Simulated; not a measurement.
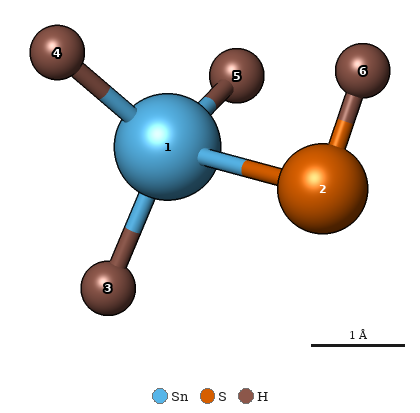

The input geometry (ball-and-stick view, seen at a tilt; atoms are numbered from 1 in the order of the input). Sticks mark near contacts. Bond lengths as drawn: H–S 1.34 Å, H–Sn 1.70 to 1.71 Å and S–Sn 2.42 Å.

Run report: SnH4S, geometry relaxation

The run: geometry relaxation of SnH4S. Method and program: RKS PBE0-D4/def2-TZVP.

Figures and captions count atoms from 1; the log counts them from 0 in places.

The input
```yaml
crystal:
  periodic: [false, false, false]
  atoms:
    - {symbol: Sn, position_ang: [-1.084857, -0.882454, 0.445101]}
    - {symbol: S, position_ang: [0.894340, -0.156860, 1.626220]}
    - {symbol: H, position_ang: [-0.502749, -1.852221, -0.821333]}
    - {symbol: H, position_ang: [-2.050884, -1.782400, 1.527283]}
    - {symbol: H, position_ang: [-1.930307, 0.488129, -0.106549]}
    - {symbol: H, position_ang: [0.219144, 0.656863, 2.454751]}
basis:
  gaussian: {orbitals: def2-TZVP}
hamiltonian: {xc: pbe0, dispersion: d4}
relax: {f_tol: 0.005, max_steps: 200}
```

Hardware: 8 threads of Arm Neoverse V2, 23 GiB of memory available, shared host.

Launch command:
```bash
dft run in.yaml --threads 8 --pin off --events-out ev --progress --plain --max-ram 19148MiB
```

Output
```
Functional definition: PBE0
  name "PBE0"
  cite "Adamo & Barone, J. Chem. Phys. 110, 6158 (1999) doi:10.1063/1.478522"
  cite "Perdew, Burke & Ernzerhof, Phys. Rev. Lett. 77, 3865 (1996) doi:10.1103/PhysRevLett.77.3865"
  parent pbe
  parameter a = 0.25
  parameter kappa = 0.804
  parameter beta = 0.06672455060314922
  exchange = (1 - a)*pbe_x(kappa = kappa, mu = beta*pi^2/3) + a*exact_x
  correlation = pbe_c(beta = beta)
908 factors; their error is unknown
mean field evaluation 1: about -16727.9522 eV, gradient 1.7e1 eV
mean field evaluation 2: about -16727.9828 eV, gradient 1.8e1 eV
mean field evaluation 4: about -16728.6790 eV, gradient 5.8e-1 eV
mean field evaluation 8: about -16728.7776 eV, gradient 1.9e-1 eV
mean field evaluation 16: about -16728.7776 eV, gradient 1.3e-5 eV
mean field -16728.77762959 eV, -614.7712387147 hartree, gradient 1.3e-5 eV, S^2 0.000000; 0 other end points of the search recorded, 0 dependent functions left out
the calculation of the forces begins
reference -16728.77766271 eV, -614.7712399317 hartree; 21, 21 occupied and 90, 90 virtual orbitals, 908 factors
relax step   1: F+E_penalty+E_count = -16728.86809354 eV  Δ(F+E_penalty+E_count) = +0.000e0 eV  max|allowed force component| = 2.038e-1 eV/Å  Δτ_max = 0.0000 Å  (24 SCF iters, accepted)
these checks for a lower state are left out or cut short: starts, cluster_reference, orbital_swaps, neighbouring_geometries, increment
908 factors; their error is unknown
mean field -16728.77576130 eV, -614.7711700563 hartree, gradient 1.4e-5 eV, S^2 0.000000; 0 other end points of the search recorded, 0 dependent functions left out
the calculation of the forces begins
reference -16728.77579451 eV, -614.7711712767 hartree; 21, 21 occupied and 90, 90 virtual orbitals, 908 factors
relax step   2: F+E_penalty+E_count = -16728.86627651 eV  Δ(F+E_penalty+E_count) = +1.817e-3 eV  max|allowed force component| = 1.339e-1 eV/Å  Δτ_max = 0.0345 Å  (29 SCF iters, rejected (line search))
these checks for a lower state are left out or cut short: starts, cluster_reference, orbital_swaps, neighbouring_geometries, increment
908 factors; their error is unknown
mean field -16728.77998537 eV, -614.7713252879 hartree, gradient 1.3e-5 eV, S^2 0.000000; 0 other end points of the search recorded, 0 dependent functions left out
the calculation of the forces begins
reference -16728.78001851 eV, -614.7713265058 hartree; 21, 21 occupied and 90, 90 virtual orbitals, 908 factors
relax step   3: F+E_penalty+E_count = -16728.87044718 eV  Δ(F+E_penalty+E_count) = -2.354e-3 eV  max|allowed force component| = 1.398e-2 eV/Å  Δτ_max = 0.0170 Å  (29 SCF iters, accepted)
these checks for a lower state are left out or cut short: starts, cluster_reference, orbital_swaps, neighbouring_geometries, increment
908 factors; their error is unknown
mean field evaluation 32: about -16728.7799 eV, gradient 1.5e-1 eV
mean field -16728.78001121 eV, -614.7713262376 hartree, gradient 1.3e-5 eV, S^2 0.000000; 0 other end points of the search recorded, 0 dependent functions left out
the calculation of the forces begins
reference -16728.78004435 eV, -614.7713274554 hartree; 21, 21 occupied and 90, 90 virtual orbitals, 908 factors
relax step   4: F+E_penalty+E_count = -16728.87048561 eV  Δ(F+E_penalty+E_count) = -3.842e-5 eV  max|allowed force component| = 6.883e-3 eV/Å  Δτ_max = 0.0031 Å  (21 SCF iters, accepted)
these checks for a lower state are left out or cut short: starts, cluster_reference, orbital_swaps, neighbouring_geometries, increment
908 factors; their error is unknown
mean field -16728.78018779 eV, -614.7713327267 hartree, gradient 1.4e-5 eV, S^2 0.000000; 0 other end points of the search recorded, 0 dependent functions left out
the calculation of the forces begins
reference -16728.78022093 eV, -614.7713339446 hartree; 21, 21 occupied and 90, 90 virtual orbitals, 908 factors
relax step   5: F+E_penalty+E_count = -16728.87066015 eV  Δ(F+E_penalty+E_count) = -1.745e-4 eV  max|allowed force component| = 6.514e-3 eV/Å  Δτ_max = 0.0258 Å  (28 SCF iters, accepted)
these checks for a lower state are left out or cut short: starts, cluster_reference, orbital_swaps, neighbouring_geometries, increment
908 factors; their error is unknown
mean field -16728.78017971 eV, -614.7713324299 hartree, gradient 1.4e-5 eV, S^2 0.000000; 0 other end points of the search recorded, 0 dependent functions left out
the calculation of the forces begins
reference -16728.78021285 eV, -614.7713336477 hartree; 21, 21 occupied and 90, 90 virtual orbitals, 908 factors
relax step   6: F+E_penalty+E_count = -16728.87065651 eV  Δ(F+E_penalty+E_count) = +3.644e-6 eV  max|allowed force component| = 4.921e-2 eV/Å  Δτ_max = 0.0408 Å  (27 SCF iters, rejected (line search))
these checks for a lower state are left out or cut short: starts, cluster_reference, orbital_swaps, neighbouring_geometries, increment
908 factors; their error is unknown
mean field -16728.78024981 eV, -614.7713350061 hartree, gradient 1.3e-5 eV, S^2 0.000000; 0 other end points of the search recorded, 0 dependent functions left out
the calculation of the forces begins
reference -16728.78028295 eV, -614.7713362240 hartree; 21, 21 occupied and 90, 90 virtual orbitals, 908 factors
relax step   7: F+E_penalty+E_count = -16728.87072269 eV  Δ(F+E_penalty+E_count) = -6.254e-5 eV  max|allowed force component| = 1.803e-2 eV/Å  Δτ_max = 0.0199 Å  (27 SCF iters, accepted)
these checks for a lower state are left out or cut short: starts, cluster_reference, orbital_swaps, neighbouring_geometries, increment
908 factors; their error is unknown
mean field evaluation 64: about -16728.7803 eV, gradient 1.4e-5 eV
mean field -16728.78025354 eV, -614.7713351431 hartree, gradient 1.4e-5 eV, S^2 0.000000; 0 other end points of the search recorded, 0 dependent functions left out
the calculation of the forces begins
reference -16728.78028667 eV, -614.7713363607 hartree; 21, 21 occupied and 90, 90 virtual orbitals, 908 factors
relax step   8: F+E_penalty+E_count = -16728.87071888 eV  Δ(F+E_penalty+E_count) = +3.809e-6 eV  max|allowed force component| = 2.145e-2 eV/Å  Δτ_max = 0.0280 Å  (27 SCF iters, rejected (line search))
these checks for a lower state are left out or cut short: starts, cluster_reference, orbital_swaps, neighbouring_geometries, increment
908 factors; their error is unknown
mean field -16728.78027256 eV, -614.7713358422 hartree, gradient 1.3e-5 eV, S^2 0.000000; 0 other end points of the search recorded, 0 dependent functions left out
the calculation of the forces begins
reference -16728.78030570 eV, -614.7713370600 hartree; 21, 21 occupied and 90, 90 virtual orbitals, 908 factors
relax step   9: F+E_penalty+E_count = -16728.87074881 eV  Δ(F+E_penalty+E_count) = -2.612e-5 eV  max|allowed force component| = 6.325e-3 eV/Å  Δτ_max = 0.0140 Å  (27 SCF iters, accepted)
these checks for a lower state are left out or cut short: starts, cluster_reference, orbital_swaps, neighbouring_geometries, increment
908 factors; their error is unknown
mean field -16728.78022441 eV, -614.7713340727 hartree, gradient 1.3e-5 eV, S^2 0.000000; 0 other end points of the search recorded, 0 dependent functions left out
the calculation of the forces begins
reference -16728.78025754 eV, -614.7713352901 hartree; 21, 21 occupied and 90, 90 virtual orbitals, 908 factors
relax step  10: F+E_penalty+E_count = -16728.87070137 eV  Δ(F+E_penalty+E_count) = +4.744e-5 eV  max|allowed force component| = 1.746e-2 eV/Å  Δτ_max = 0.0084 Å  (29 SCF iters, rejected (line search))
these checks for a lower state are left out or cut short: starts, cluster_reference, orbital_swaps, neighbouring_geometries, increment
908 factors; their error is unknown
mean field -16728.78028031 eV, -614.7713361268 hartree, gradient 1.3e-5 eV, S^2 0.000000; 0 other end points of the search recorded, 0 dependent functions left out
the calculation of the forces begins
reference -16728.78031344 eV, -614.7713373445 hartree; 21, 21 occupied and 90, 90 virtual orbitals, 908 factors
relax step  11: F+E_penalty+E_count = -16728.87075491 eV  Δ(F+E_penalty+E_count) = -6.098e-6 eV  max|allowed force component| = 1.423e-4 eV/Å  Δτ_max = 0.0016 Å  (21 SCF iters, accepted)
908 factors; their error is unknown
mean field evaluation 96: about -16728.7803 eV, gradient 2.6e-2 eV
```

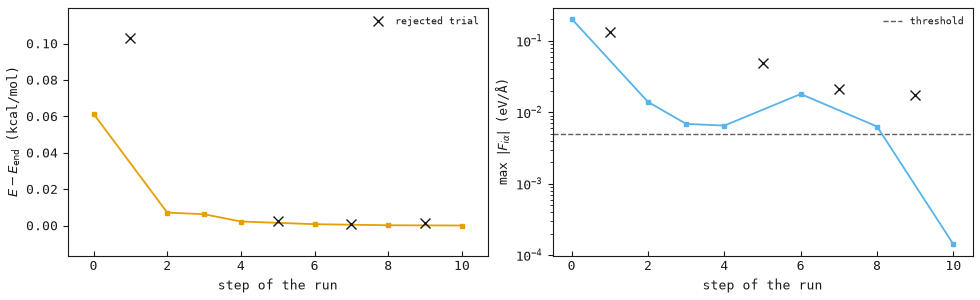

Progress of the relaxation, step by step (the first geometry is step 0 here and step 1 in the log).

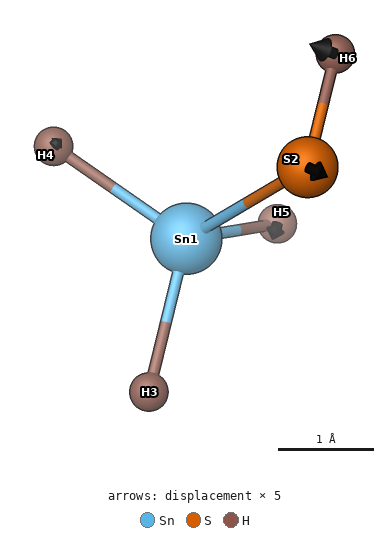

The starting structure with the displacements as black arrows, magnified 5 times (ball-and-stick view, seen at an oblique angle). The two geometries are laid on each other by the best rigid fit. After 10 geometry steps the energy has fallen by 0.06 kcal/mol. The largest force component goes from 0.2 to 0.00014 eV/Å. The line search rejected the trial steps at points 1, 5, 7, 9 (counted from 0) and went back. The largest move after the best rigid fit is that of H6, 0.069 Å. Largest moves by element: H 0.069 Å, S 0.053 Å, Sn 0.015 Å. Distances before and after: Sn1–S2 2.416 → 2.405 Å. (Atoms are counted from 1 in the order of the input.)

```
mean field -16728.78028031 eV, -614.7713361268 hartree, gradient 1.3e-5 eV, S^2 0.000000; 1 other end points of the search recorded, 0 dependent functions left out
the calculation of the forces begins
reference -16728.78031344 eV, -614.7713373445 hartree; 21, 21 occupied and 90, 90 virtual orbitals, 908 factors
Total energy: -16728.87078804 eV, -614.7746622247 hartree
Atom 0 at    -1.078938    -0.872712     0.454104 Å, force    -0.000102    -0.000055    -0.000072 eV/Å
Atom 1 at     0.901499    -0.118179     1.591680 Å, force     0.000074     0.000135    -0.000027 eV/Å
Atom 2 at    -0.504611    -1.853616    -0.811257 Å, force    -0.000014    -0.000053    -0.000050 eV/Å
Atom 3 at    -2.053094    -1.760261     1.536816 Å, force     0.000005     0.000080     0.000019 eV/Å
Atom 4 at    -1.939116     0.473676    -0.142769 Å, force     0.000032    -0.000044    -0.000014 eV/Å
Atom 5 at     0.218948     0.602149     2.496899 Å, force     0.000005    -0.000064     0.000142 eV/Å
Dipole moment:    -0.317363    -0.007382    -0.032131 e Å
```

Trajectory as extended XYZ (Å, eV, eV/Å), 11 frames, from step=1 to step=11
```
6
Properties=species:S:1:pos:R:3:forces:R:3 step=1 energy=-16728.86809
Sn   -1.0849   -0.8825    0.4451    0.1120   0.0220   0.2038
S     0.8943   -0.1569    1.6262   -0.0596  -0.0199  -0.0743
H    -0.5027   -1.8522   -0.8213   -0.0029  -0.0009  -0.0376
H    -2.0509   -1.7824    1.5273   -0.0197   0.0027  -0.0423
H    -1.9303    0.4881   -0.1065   -0.0172   0.0084  -0.0415
H     0.2191    0.6569    2.4548   -0.0125  -0.0122  -0.0081
6
Properties=species:S:1:pos:R:3:forces:R:3 step=2 energy=-16728.86628 accepted=F
Sn   -1.0713   -0.8773    0.4765   -0.0036  -0.0571  -0.1339
S     0.9168   -0.1474    1.6142   -0.1326   0.0254   0.0295
H    -0.5061   -1.8344   -0.8116    0.0002  -0.0212  -0.0005
H    -2.0698   -1.7843    1.5209    0.0293   0.0121   0.0323
H    -1.9253    0.4772   -0.1121    0.0122   0.0198   0.0287
H     0.2005    0.6373    2.4375    0.0944   0.0209   0.0439
6
Properties=species:S:1:pos:R:3:forces:R:3 step=3 energy=-16728.87045
Sn   -1.0788   -0.8816    0.4610    0.0062  -0.0001   0.0044
S     0.8996   -0.1495    1.6188   -0.0140   0.0031  -0.0043
H    -0.5060   -1.8446   -0.8187    0.0038  -0.0010   0.0013
H    -2.0631   -1.7857    1.5211    0.0010   0.0021   0.0019
H    -1.9291    0.4800   -0.1138   -0.0013   0.0037  -0.0016
H     0.2221    0.6524    2.4572    0.0044  -0.0079  -0.0016
6
Properties=species:S:1:pos:R:3:forces:R:3 step=4 energy=-16728.87049
Sn   -1.0790   -0.8812    0.4608   -0.0018  -0.0004  -0.0019
S     0.8991   -0.1484    1.6167   -0.0035   0.0059   0.0013
H    -0.5049   -1.8449   -0.8179    0.0012  -0.0003   0.0015
H    -2.0628   -1.7845    1.5220    0.0006   0.0019   0.0011
H    -1.9296    0.4801   -0.1148   -0.0001  -0.0002  -0.0011
H     0.2219    0.6498    2.4588    0.0035  -0.0069  -0.0009
6
Properties=species:S:1:pos:R:3:forces:R:3 step=5 energy=-16728.87066
Sn   -1.0793   -0.8776    0.4580    0.0006   0.0003  -0.0003
S     0.9002   -0.1357    1.6057    0.0032  -0.0034  -0.0064
H    -0.5042   -1.8485   -0.8148   -0.0001  -0.0003   0.0004
H    -2.0592   -1.7744    1.5281    0.0007   0.0012   0.0007
H    -1.9339    0.4775   -0.1266   -0.0001  -0.0003  -0.0010
H     0.2211    0.6299    2.4751   -0.0042   0.0024   0.0065
6
Properties=species:S:1:pos:R:3:forces:R:3 step=6 energy=-16728.87066 accepted=F
Sn   -1.0790   -0.8720    0.4535   -0.0004  -0.0008  -0.0011
S     0.9023   -0.1162    1.5886   -0.0373   0.0384   0.0492
H    -0.5043   -1.8544   -0.8106   -0.0016   0.0000  -0.0003
H    -2.0524   -1.7582    1.5382    0.0012   0.0012  -0.0012
H    -1.9401    0.4732   -0.1454    0.0013  -0.0017   0.0011
H     0.2183    0.5985    2.5011    0.0369  -0.0371  -0.0477
6
Properties=species:S:1:pos:R:3:forces:R:3 step=7 energy=-16728.87072
Sn   -1.0790   -0.8748    0.4558    0.0011  -0.0003   0.0001
S     0.9009   -0.1258    1.5981    0.0110  -0.0133  -0.0180
H    -0.5045   -1.8513   -0.8129    0.0001  -0.0002   0.0004
H    -2.0555   -1.7664    1.5332    0.0001   0.0006   0.0001
H    -1.9369    0.4753   -0.1358    0.0000   0.0002  -0.0002
H     0.2197    0.6140    2.4870   -0.0123   0.0131   0.0177
6
Properties=species:S:1:pos:R:3:forces:R:3 step=8 energy=-16728.87072 accepted=F
Sn   -1.0787   -0.8717    0.4525   -0.0051   0.0051   0.0022
S     0.9014   -0.1110    1.5866   -0.0056   0.0104   0.0178
H    -0.5055   -1.8562   -0.8106    0.0022   0.0013   0.0016
H    -2.0518   -1.7558    1.5389    0.0012  -0.0008   0.0006
H    -1.9406    0.4720   -0.1482   -0.0004  -0.0010  -0.0007
H     0.2199    0.5937    2.5063    0.0078  -0.0150  -0.0214
6
Properties=species:S:1:pos:R:3:forces:R:3 step=9 energy=-16728.87075
Sn   -1.0791   -0.8725    0.4546    0.0029  -0.0033  -0.0030
S     0.9020   -0.1193    1.5921   -0.0063   0.0028   0.0021
H    -0.5041   -1.8530   -0.8108   -0.0014  -0.0005  -0.0009
H    -2.0534   -1.7609    1.5365    0.0000   0.0009   0.0006
H    -1.9394    0.4738   -0.1424    0.0007   0.0005   0.0011
H     0.2187    0.6028    2.4954    0.0040  -0.0004   0.0002
6
Properties=species:S:1:pos:R:3:forces:R:3 step=10 energy=-16728.87070 accepted=F
Sn   -1.0784   -0.8731    0.4518   -0.0054   0.0092   0.0118
S     0.9003   -0.1144    1.5897    0.0039   0.0074   0.0105
H    -0.5062   -1.8560   -0.8129    0.0021   0.0017   0.0031
H    -2.0506   -1.7569    1.5393   -0.0016  -0.0030  -0.0043
H    -1.9386    0.4734   -0.1448   -0.0019  -0.0025  -0.0036
H     0.2183    0.5983    2.5024    0.0029  -0.0128  -0.0175
6
Properties=species:S:1:pos:R:3:forces:R:3 step=11 energy=-16728.87075
Sn   -1.0789   -0.8727    0.4541   -0.0001  -0.0001  -0.0001
S     0.9015   -0.1182    1.5917    0.0001   0.0001   0.0000
H    -0.5046   -1.8536   -0.8113    0.0000  -0.0001  -0.0001
H    -2.0531   -1.7603    1.5368    0.0000   0.0001   0.0000
H    -1.9391    0.4737   -0.1428    0.0000   0.0000   0.0000
H     0.2189    0.6021    2.4969    0.0000  -0.0001   0.0001
```

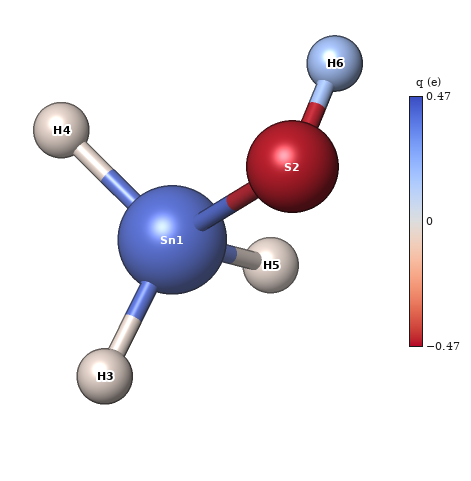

Mulliken charges, as the colour of each atom (ball-and-stick view, seen at a tilt; atoms are numbered from 1 in the order of the input; Mulliken charges depend strongly on the basis). By element: Sn +0.41, S −0.44 and H −0.05 to +0.17 e.

Summary

- outcome: converged
- total energy: −16728.8708 eV
- mean-field energy: −16728.7803 eV
- dispersion energy: −0.0905 eV
- SCF solution under orbital rotations: stable
- largest force (length of the vector) at the end: under 0.001 eV/Å
- dipole moment: 1.53 D
- wall time: 6 s (CPU time 37 s)
- peak memory: 0.47 GiB
